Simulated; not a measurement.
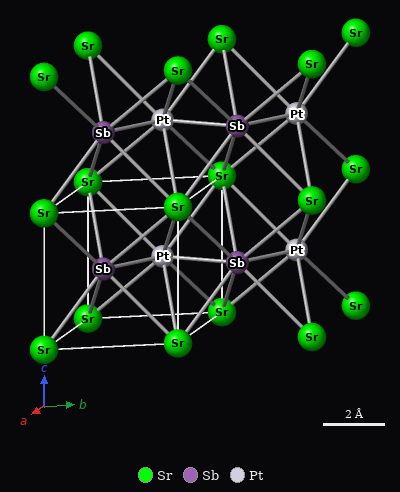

Figure 1. The input geometry (ball-and-stick view of the cell of the calculation, repeated 1 × 2 × 2, seen slightly off an axis).

**Single-point calculation of SrSbPt (charge +0.25)**

The run: single-point calculation of SrSbPt (3 atoms in the cell, total charge +0.25). Method and program: DFT LDA, scalar-relativistic, plane waves, PAW, no spin polarisation.

The structure derives from a Materials Project entry.

**Input file**
```yaml
crystal:
  lattice:
    - [4.5071737147, 0.0, 0.0]
    - [-2.2535868574, 3.9033269362, 0.0]
    - [0.0, 0.0, 4.63998053]
  atoms:
    - { symbol: Sr, position: [0.0, 0.0, 0.0] }
    - { symbol: Sb, position: [0.66666667, 0.33333333, 0.5] }
    - { symbol: Pt, position: [0.33333333, 0.66666667, 0.5] }
total_charge: 0.25
basis:
  ecutwfc: 420
  fft_grid_basis: typed
kpoints:
  mp_grid: { grid: [9, 9, 8] }
hamiltonian:
  xc: lda
scf:
  occupations: { method: gaussian, width: 0.05 }
output:
  forces: true
  stress: true
  eigenvalues: true
  bader: true
  write_density: true
  volumetric_format: npy
```

Machine: 1 thread of Arm Neoverse N1, 24 GiB of memory available, shared host.

Launch command:
```bash
dft run input.yaml --threads 1 --pin off --max-ram 2560MiB --backend cpu --events-out ev --progress --plain --runs-dir out
```

**The program's output**
```
Engine: dft, aarch64-unknown-linux-gnu
Pseudopotentials: kind: paw
Pseudopotential: Sr, paw, valence charge 10, recommended cutoff 420 eV (normal), Sr.paw
Pseudopotential: Sb, paw, valence charge 15, recommended cutoff 420 eV (normal), Sb.paw
Pseudopotential: Pt, paw, valence charge 18, recommended cutoff 420 eV (normal), Pt.paw
Functional definition: SPW92
  exchange = slater_x
  correlation = pw_c
Crystal: 3 atoms, lattice volume = 81.631 Å³
Basis set: ecut = 420 eV, 1605 PW (Γ)
Bands: 26, of which v1, the nominal top of the filled ones, is band 21 counted from 1 (20 counted from 0)
Symmetry: 12 space group operations
Space group: P-6m2 (ITA 187), of the structure as read, at distance tolerance 4.3e-5 Å
k-points: 60 of 648 (time reversal used)
Non-local potential: Sr, projectors of the file, l = 0: 3, l = 1: 2, l = 2: 2
Non-local potential: Sb, projectors of the file, l = 0: 2, l = 1: 2, l = 2: 2, l = 3: 2
Non-local potential: Pt, projectors of the file, l = 0: 3, l = 1: 2, l = 2: 2, l = 3: 1
PAW form: soft (Blöchl's): semilocal exchange-correlation on the pseudo side does not see the compensation charge
PAW frozen core: Sr, regenerated for the run's functional, and the local potential with it (the file was generated under x = pbe(κ = 0.804, μ = 0.2195149727645171), c = pbe(β = 0.06672455060314922))
PAW frozen core: Sb, regenerated for the run's functional, and the local potential with it (the file was generated under x = pbe(κ = 0.804, μ = 0.2195149727645171), c = pbe(β = 0.06672455060314922))
PAW frozen core: Pt, regenerated for the run's functional, and the local potential with it (the file was generated under x = pbe(κ = 0.804, μ = 0.2195149727645171), c = pbe(β = 0.06672455060314922))
PAW one-centre angular grid: Sr, 110 points (default); XC on 64 Gauss nodes
PAW one-centre angular grid: Sb, 590 points (default); XC on 64 Gauss nodes
PAW one-centre angular grid: Pt, 590 points (default); XC on 64 Gauss nodes
Initial density: superposition of atomic densities (neutral atoms scaled as one to the charged cell's electrons: chi_scale 0, normalization atom), corrected by the library's trained network
Initial wavefunctions: pseudopotential atomic-orbital guess
Functional: x = slater, c = lda
SCF iter   1: F=—  HF=-22030.761461 eV  |F-HF|=—  |Δ(HF+E_count)|=         —  Δρ=2.34e-2  dr2=7.80e-1  ethr=1.77e-3  ⟨swp⟩=7.0  Hψ=7952  notcnv=0
preconditioner: auto → Kerker (q_TF=auto, 2.449 Å⁻¹)  [metal: Δε(μ)=0.045 eV  Ē_g=10.510 eV  σ=0.050 eV  W_gap=0.46  n_scr=20 (ndim 8)  ℏωp=19.6 eV  f_vac=0.000  D(μ)=2.43/eV (n_scr^D=20)]
SCF iter   2: F=—  HF=-22030.610037 eV  |F-HF|=—  |Δ(HF+E_count)|=   1.51e-1  Δρ=5.97e-3  dr2=6.36e-2  ethr=1.77e-3  ⟨swp⟩=2.0  Hψ=2528  notcnv=0  defer=29
SCF iter   3: F=—  HF=-22030.599277 eV  |F-HF|=—  |Δ(HF+E_count)|=   1.08e-2  Δρ=3.50e-3  dr2=2.58e-2  ethr=1.49e-4  ⟨swp⟩=2.0  Hψ=1703  notcnv=0  defer=36
SCF iter   4: F=—  HF=-22030.591386 eV  |F-HF|=—  |Δ(HF+E_count)|=   7.89e-3  Δρ=7.87e-4  dr2=1.12e-3  ethr=6.04e-5  ⟨swp⟩=2.1  Hψ=2299  notcnv=0  defer=36
SCF iter   5: F=—  HF=-22030.591240 eV  |F-HF|=—  |Δ(HF+E_count)|=   1.46e-4  Δρ=2.95e-4  dr2=2.04e-4  ethr=2.63e-6  ⟨swp⟩=2.6  Hψ=2166  notcnv=0  defer=36
SCF iter   6: F=—  HF=-22030.591197 eV  |F-HF|=—  |Δ(HF+E_count)|=   4.27e-5  Δρ=1.06e-4  dr2=1.53e-5  ethr=4.77e-7  ⟨swp⟩=2.2  Hψ=1914  notcnv=0  defer=36
SCF iter   7: F=—  HF=-22030.591196 eV  |F-HF|=—  |Δ(HF+E_count)|=   1.11e-6  Δρ=2.83e-5  dr2=1.18e-6  ethr=3.59e-8  ⟨swp⟩=2.4  Hψ=2488  notcnv=0  defer=36
SCF iter   8: F=—  HF=-22030.591196 eV  |F-HF|=—  |Δ(HF+E_count)|=   2.81e-7  Δρ=1.01e-5  dr2=1.42e-7  ethr=2.77e-9  ⟨swp⟩=2.0  Hψ=2487  notcnv=0  defer=36
SCF iter   9: F=-22030.591196 eV  HF=-22030.591196 eV  |F-HF|=6.21e-9  |Δ(HF+E_count)|=   2.49e-8  Δρ=3.91e-6  dr2=1.91e-8  ethr=2.34e-10  ⟨swp⟩=8.9  Hψ=7436  notcnv=0
SCF 1 converged in 9 iterations: F = -22030.591196 eV  dr2 = 1.91e-8
  greatest PAW one-centre occupation: 1.000 electrons in one spin orbital (limit 2), on the Pt atom at site 2 (counted from 0), in its partial waves of l = 0
```

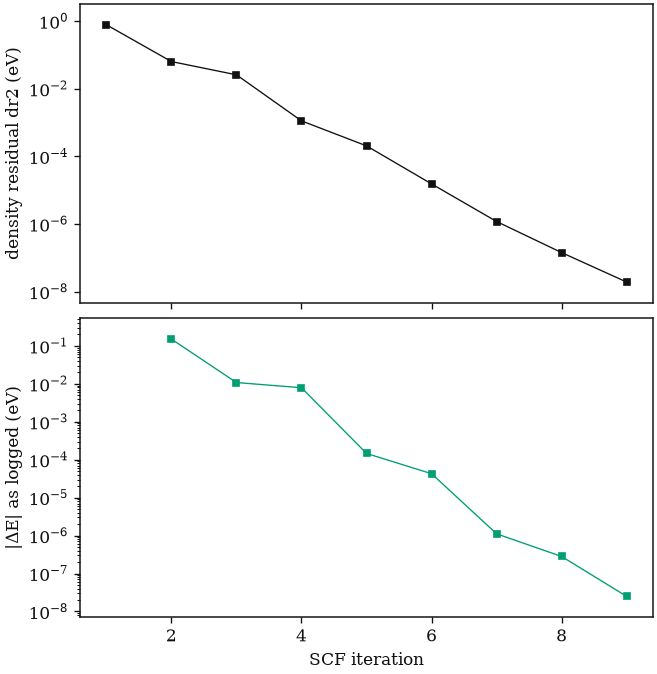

Figure 2. Convergence of the self-consistent field: density residual dr2 and size of the energy change against the SCF iteration. The residual falls at every step.

```
SCF converged after 9 iterations
Free energy (F): -22030.591196 eV
Harris-Foulkes:  -22030.591196 eV  (|F-HF|=6.21e-9)
Internal energy: -22030.585415 eV  (E = F + TS)
E sigma→0 (E₀):  -22030.588305 eV
Entropy (-TS):   -0.005781 eV (-1.927 meV/atom)
Fermi energy:    10.624702 eV
--- Per-component energies (eV) ---
  E_band       = -564.794341
  E_kinetic    = 1090.957074
  E_local      = -4969.193085  (includes V_loc(G=0)·N_el)
  E_nonlocal   = 780.736532
  E_hartree    = 1965.423120
  E_xc         = -567.754044
  E_vxc        = -559.265041  (∫ρ·V_xc dr)
  E_paw        = -16204.076592  (= ΣΔE_a)
  E_vpaw       = -838.877898  (= ΣTr[D̂ρ^β])
  E_aug_tail   = 0.000170  (compensation charges beyond the density's cutoff)
  E_ewald      = -4127.995419
  E_core_change = 1.316828  (= ΣΔE_core)
  E_smearing   = -0.005781  (= −TS)
  E_closure    = -0.000000  (closes the sum)
  E_deformation_potential = 4.353956  (in the stress; not in F)
  Σ components = -22030.591196   (vs F -22030.591196, Δ=0.00e0)
--- Forces (eV/Å), atoms counted from 1 ---
  atom   1  Sr    -0.00000000    -0.00000000     0.00000000
  atom   2  Sb    -0.00000000     0.00000000    -0.00000000
  atom   3  Pt    -0.00000000    -0.00000000     0.00000000
  max |Σ_I F_I| component: 9.48e-17 eV/Å
--- Stress (GPa, compression-positive) ---
       -2.427771      -0.000000      -0.000000
        0.000000      -2.427771       0.000000
       -0.000000       0.000000      -2.075242
  P = ⅓ Tr σ = -2.3103 GPa (-23.103 kbar)
--- Band table (eV; the first three rows and the last of 60) ---
  k-point 0: bands = ["-87.2395", "-41.4723", "-41.4723", "-41.2091", "-24.2097", "-17.6868", "-17.6633", "-17.6633", "-17.6552", "-17.6552", "-6.2383", "-6.2283", "-6.2283", "0.2860", "6.3715", "6.3715", "7.8067", "8.2873", "8.2873", "9.7656", "11.8297", "12.0153", "12.0153", "13.0664", "15.3817", "15.3817"]
  k-point 1: bands = ["-87.2395", "-41.4723", "-41.4723", "-41.2092", "-24.2094", "-17.6865", "-17.6634", "-17.6634", "-17.6551", "-17.6551", "-6.2544", "-6.2273", "-6.2273", "0.3498", "6.3633", "6.3633", "7.7786", "8.2708", "8.2708", "9.4346", "11.9477", "12.1140", "12.1140", "13.4202", "15.0149", "15.0149"]
  k-point 2: bands = ["-87.2395", "-41.4723", "-41.4723", "-41.2092", "-24.2086", "-17.6859", "-17.6636", "-17.6636", "-17.6551", "-17.6551", "-6.2927", "-6.2249", "-6.2249", "0.5099", "6.3444", "6.3444", "7.6054", "8.2283", "8.2283", "8.9652", "12.2603", "12.4001", "12.4001", "14.0234", "14.5912", "14.5912"]
  k-point 59: bands = ["-87.2395", "-41.4730", "-41.4723", "-41.2093", "-24.2023", "-17.6796", "-17.6640", "-17.6637", "-17.6630", "-17.6627", "-6.3045", "-6.2888", "-6.2804", "1.5047", "5.7822", "7.1823", "7.7135", "7.9600", "8.4299", "8.6135", "8.7571", "10.2966", "11.6432", "15.2226", "15.8235", "16.1723"]
--- Bader charges: 3 sites ---
  site symbol  charge [e]  shift [e]
     0     Sr      1.4076     0.0000
     1     Sb     -0.0697     0.0016
     2     Pt     -1.0879     0.0016
  estimated error of the sums over rays = 5.2e-4 e
```

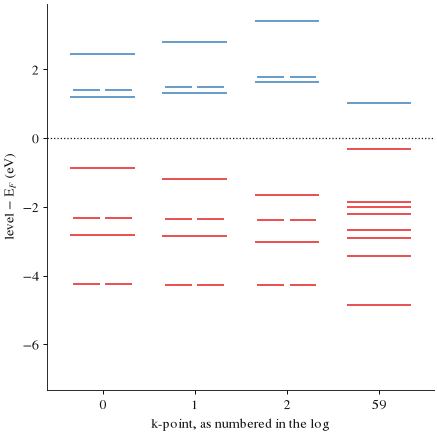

Figure 3. Kohn–Sham levels near the Fermi level (dotted) at the few k-points that the log prints; levels within 0.02 eV of each other stand side by side. The system is metallic on the full mesh.

**Results in brief**

- outcome: converged
- space group (tolerance 0.01 Å): P-6m2 (187)
- electrons treated: 42.750
- free energy: −22030.5912 eV
- Fermi energy: 10.625 eV
- gap on the k-point mesh: none (metallic)
- pressure: −2.31 GPa
- largest force (length of the vector): under 0.001 eV/Å
- wall time: 56 s
- peak memory: 0.42 GiB

**Notes**

Spin–orbit coupling is left out, which matters for Pt.
